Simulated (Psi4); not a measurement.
**HSE06/6-31G(d) (spherical functions) run of C4H8 (cis-2-butene)**

What is the energy change on altering one bond length of C4H8 (cis-2-butene) at HSE06/6-31G* (spherical functions)? 

The calculation is run with Psi4 1.11.

2 further runs of the same task are left out: 2 set aside as unsound or not needed. Runs told in other sessions of the task aren't counted.

**The experiment to reproduce.**

NIST CCCBDB quotes, for the gas: dipole moment 0.26 D.

How close the calculation comes is told below.

## Step 1: The molecule

The species is C4H8 (12 atoms), meant as a singlet with charge 0. SMILES: `C/C=C\C`. The shape is that of a PBE0-D4/def2-TZVP optimisation.

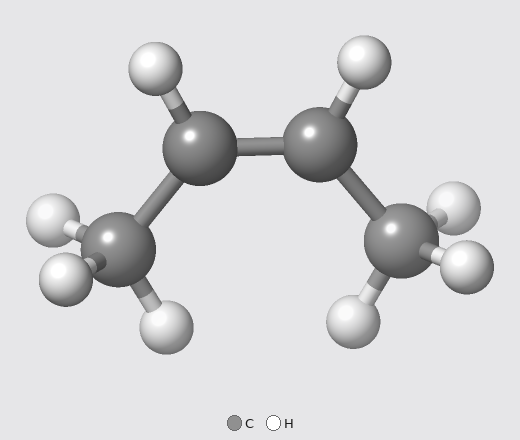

Viewed from a chosen angle; carbon grey, hydrogen white.

## Step 2: A single-point energy at HSE06/6-31G(d) (spherical functions)

Input file c4h8.inp:

```
memory 2200 mb

molecule {
  0 1
  C
  C 1 R2
  C 2 R3 1 A3
  C 3 R4 2 A4 1 D4
  H 1 R5 2 A5 3 D5
  H 1 R6 5 A6 2 D6
  H 1 R7 6 A7 5 D7
  H 2 R8 3 A8 4 D8
  H 3 R9 2 A9 8 D9
  H 4 R10 3 A10 9 D10
  H 4 R11 10 A11 3 D11
  H 4 R12 11 A12 10 D12

  R2 = 1.491
  R3 = 1.330213
  A3 = 127.60258
  R4 = 1.490997
  A4 = 127.60539
  D4 = -0.00738
  R5 = 1.094813
  A5 = 110.72591
  D5 = 120.93134
  R6 = 1.094802
  A6 = 106.49782
  D6 = -120.44337
  R7 = 1.089991
  A7 = 107.84562
  D7 = 115.54079
  R8 = 1.08789
  A8 = 117.15469
  D8 = 179.97503
  R9 = 1.087896
  A9 = 117.15483
  D9 = 0.01512
  R10 = 1.094844
  A10 = 110.72179
  D10 = 58.95543
  R11 = 1.090038
  A11 = 107.84637
  D11 = -124.01366
  R12 = 1.094829
  A12 = 107.8486
  D12 = 114.65285
  symmetry c1
  no_reorient
  no_com
}

set puream true
set e_convergence 1e-09
set d_convergence 1e-08
set scf_type pk
set dft_radial_points 99
set dft_spherical_points 590

energy_value, wavefunction = energy('hse06/6-31G*', return_wfn=True)
oeprop(wavefunction, 'MULLIKEN_CHARGES', 'LOWDIN_CHARGES', 'QUADRUPOLE', title='HSE06')
print_variables()
```

On the command line:

```sh
psi4 -n 1 c4h8.inp c4h8.out
```

c4h8.out:

```text
[...]
  Running in c1 symmetry.
[...]
  Nuclear repulsion =  117.996742388638680
[...]
  Multiplicity = 1
[...]
  Nalpha       = 16
  Nbeta        = 16
[...]
    Number of basis functions: 72
[...]
   @RKS iter   1:  -156.69900936577051   -2.90422e-01   1.06525e-02 DIIS/ADIIS
[...]
   @RKS iter  11:  -157.03034108223648    7.27596e-12   4.59319e-10 DIIS
[...]
    Orbital Energies [Eh]
    ---------------------
    Doubly Occupied:
       1A    -10.203326     2A    -10.202480     3A    -10.198127
       4A    -10.198104     5A     -0.799513     6A     -0.724459
       7A     -0.653524     8A     -0.520002     9A     -0.472505
      10A     -0.410001    11A     -0.406937    12A     -0.393417
      13A     -0.376100    14A     -0.351958    15A     -0.322030
      16A     -0.229619
[...]
  @RKS Final Energy:  -157.03034108223648
   => Energetics <=
    Nuclear Repulsion Energy =            117.9967423886386797
    One-Electron Energy =                -443.3272099486688376
    Two-Electron Energy =                 187.4135507618337328
    DFT Exchange-Correlation Energy =     -19.1134242840400503
    Empirical Dispersion Energy =           0.0000000000000000
    VV10 Nonlocal Energy =                  0.0000000000000000
    Total Energy =                       -157.0303410822364754
[...]
 Multipole Moments:
 ------------------------------------------------------------------------------------
     Multipole            Electronic (a.u.)      Nuclear  (a.u.)        Total (a.u.)
 ------------------------------------------------------------------------------------
 L = 1.  Multiply by 2.5417464519 to convert [e a0] to [Debye]
 Dipole X            :          0.0007198           -0.0010805           -0.0003607
 Dipole Y            :          1.0662807           -1.1084083           -0.0421276
 Dipole Z            :          1.3843468           -1.4390428           -0.0546960
 Magnitude           :                                                    0.0690400
 L = 2.  Multiply by 1.3450342976 to convert [e a0^2] to [Debye ang]
 Quadrupole XX       :        -31.4594509           10.9920135          -20.4674374
 Quadrupole XY       :         -0.0067692            0.0064413           -0.0003278
[...]
  Mulliken Charges: (a.u.)
   Center  Symbol    Alpha    Beta     Spin     Total
       1     C     3.28442  3.28442  0.00000 -0.56885
       2     C     3.06208  3.06208  0.00000 -0.12415
       3     C     3.06207  3.06207  0.00000 -0.12415
       4     C     3.28442  3.28442  0.00000 -0.56884
       5     H     0.40878  0.40878  0.00000  0.18244
       6     H     0.40881  0.40881  0.00000  0.18239
       7     H     0.41129  0.41129  0.00000  0.17742
       8     H     0.42462  0.42462  0.00000  0.15076
       9     H     0.42462  0.42462  0.00000  0.15075
      10     H     0.40879  0.40879  0.00000  0.18242
      11     H     0.41129  0.41129  0.00000  0.17742
[...]
```

It took 72 s on 1 thread of Intel Xeon Platinum 8259CL at 2.50GHz (Skylake/Cascade Lake), shared host; peak memory 1.5 GiB.

## Step 3: The distorted shape

Input file input.json:

```json
{
 "schema_name": "qcschema_input",
 "schema_version": 1,
 "molecule": {
  "schema_name": "qcschema_molecule",
  "schema_version": 2,
  "symbols": ["C", "C", "C", "C", "H", "H", "H", "H", "H", "H", "H", "H"],
  "geometry": [-1.90063173, 2.65094749, -0.04336355, -1.24402749, 0.45468889, 1.59495342, 0.55164696, -1.26214619, 1.21166027, 2.35115756, -1.4145715, -0.9510368, -3.87053894, 2.53733716, -0.6653669, -1.71644013, 4.42602393, 1.00326127, -0.71497977, 2.78230235, -1.72255528, -2.38296543, 0.25766605, 3.29506442, 0.7528839, -2.74108365, 2.62540217, 2.1162098, -3.48631793, -2.09733144, 2.08735179, 0.09932589, -2.3227512, 4.30749653, -1.33121568, -0.28301861],
  "molecular_charge": 0,
  "molecular_multiplicity": 1,
  "fix_symmetry": "c1"
 },
 "driver": "energy",
 "model": {
  "method": "hse06",
  "basis": "6-31G*"
 },
 "keywords": {
  "puream": true,
  "e_convergence": 1e-09,
  "d_convergence": 1e-08,
  "scf_type": "pk",
  "dft_radial_points": 99,
  "dft_spherical_points": 590,
  "scf_properties": ["QUADRUPOLE", "MAYER_INDICES", "MULLIKEN_CHARGES"]
 }
}
```

On the command line:

```sh
psi4 --qcschema input.json -n 1 --memory 2200MB
```

stdout:

```text
[...]
  Running in c1 symmetry.
[...]
  Nuclear repulsion =  117.409394571763542
[...]
  Multiplicity = 1
[...]
  Nalpha       = 16
  Nbeta        = 16
[...]
    Number of basis functions: 72
[...]
   @RKS iter   1:  -156.68465425434590   -3.31814e-01   1.06233e-02 DIIS/ADIIS
[...]
   @RKS iter  11:  -157.01872096701081   -6.90648e-12   5.22022e-09 DIIS
[...]
    Orbital Energies [Eh]
    ---------------------
    Doubly Occupied:
       1A    -10.215107     2A    -10.205022     3A    -10.204154
       4A    -10.199226     5A     -0.799759     6A     -0.721133
       7A     -0.650249     8A     -0.519568     9A     -0.472217
      10A     -0.408629    11A     -0.406816    12A     -0.387118
      13A     -0.370997    14A     -0.349067    15A     -0.323445
      16A     -0.229896
[...]
  @RKS Final Energy:  -157.01872096701081
   => Energetics <=
    Nuclear Repulsion Energy =            117.4093945717635421
    One-Electron Energy =                -442.1563003218619770
    Two-Electron Energy =                 186.8017457299554565
    DFT Exchange-Correlation Energy =     -19.0735609468678255
    Empirical Dispersion Energy =           0.0000000000000000
    VV10 Nonlocal Energy =                  0.0000000000000000
    Total Energy =                       -157.0187209670108075
[...]
 Multipole Moments:
 ------------------------------------------------------------------------------------
     Multipole            Electronic (a.u.)      Nuclear  (a.u.)        Total (a.u.)
 ------------------------------------------------------------------------------------
 L = 1.  Multiply by 2.5417464519 to convert [e a0] to [Debye]
 Dipole X            :         -0.4461266            0.4513860            0.0052594
 Dipole Y            :         -0.6301684            0.7162020            0.0860336
 Dipole Z            :          1.5877975           -1.6105076           -0.0227101
 Magnitude           :                                                    0.0891358
 L = 2.  Multiply by 1.3450342976 to convert [e a0^2] to [Debye ang]
 Quadrupole XX       :       -137.3003531          118.0098695          -19.2904836
 Quadrupole XY       :         91.8225672          -92.5975297           -0.7749625
[...]
  Mulliken Charges: (a.u.)
   Center  Symbol    Alpha    Beta     Spin     Total
       1     C     3.28459  3.28459  0.00000 -0.56917
       2     C     3.06196  3.06196  0.00000 -0.12392
       3     C     3.05696  3.05696  0.00000 -0.11392
       4     C     3.27409  3.27409  0.00000 -0.54817
       5     H     0.40830  0.40830  0.00000  0.18341
       6     H     0.40850  0.40850  0.00000  0.18300
       7     H     0.41119  0.41119  0.00000  0.17761
       8     H     0.42388  0.42388  0.00000  0.15223
       9     H     0.42361  0.42361  0.00000  0.15278
      10     H     0.43131  0.43131  0.00000  0.13737
      11     H     0.40940  0.40940  0.00000  0.18119
[...]
```

The result, in JSON:

```text
{
 "driver": "energy",
 "model": {
  "method": "hse06",
  "basis": "6-31G*"
 },
 "success": true,
 "return_result": -157.0187209670108,
 "properties": {
  "calcinfo_nbasis": 72,
  "calcinfo_nmo": 72,
  "calcinfo_nalpha": 16,
  "calcinfo_nbeta": 16,
  "calcinfo_natom": 12,
  "nuclear_repulsion_energy": 117.40939457176354,
  "return_energy": -157.0187209670108,
  "scf_one_electron_energy": -442.156300321862,
  "scf_two_electron_energy": 186.80174572995546,
  "scf_xc_energy": -19.073560946867826,
  "scf_dipole_moment": [0.005259401188103641, 0.08603359789059783, -0.022710114380455337],
  "scf_total_energy": -157.0187209670108,
  "scf_iterations": 11
 }
}
```

It took 72 s on 1 thread of Intel Xeon Platinum 8259CL at 2.50GHz (Skylake/Cascade Lake), shared host; peak memory 1.5 GiB.

## Step 4: Results

Level: HSE06/6-31G* (spherical functions).

| quantity | value |
| --- | --- |
| first shape: total energy | -157.03034 Eh |
| first shape: dipole moment | 0.18 D |
| first shape: HOMO energy | -6.25 eV |
| first shape: LUMO energy | 0.87 eV |
| first shape: HOMO–LUMO gap | 7.12 eV |
| distorted shape: total energy | -157.01872 Eh |
| distorted shape: dipole moment | 0.23 D |
| distorted shape: HOMO energy | -6.26 eV |
| distorted shape: LUMO energy | 0.73 eV |
| distorted shape: HOMO–LUMO gap | 6.98 eV |
| energy change with the C4–H10 bond stretched from 1.095 to 1.259 Å | 0.316 eV |

**Reading.** With the C4–H10 bond stretched from 1.095 to 1.259 Å the energy rises by 0.32 eV (30.5 kJ/mol). The first shape isn't relaxed at this level, so the change isn't measured from a minimum. Experiment gives 0.26 D for the dipole moment (NIST CCCBDB), so the computed value is 0.08 D (33 %) too low.
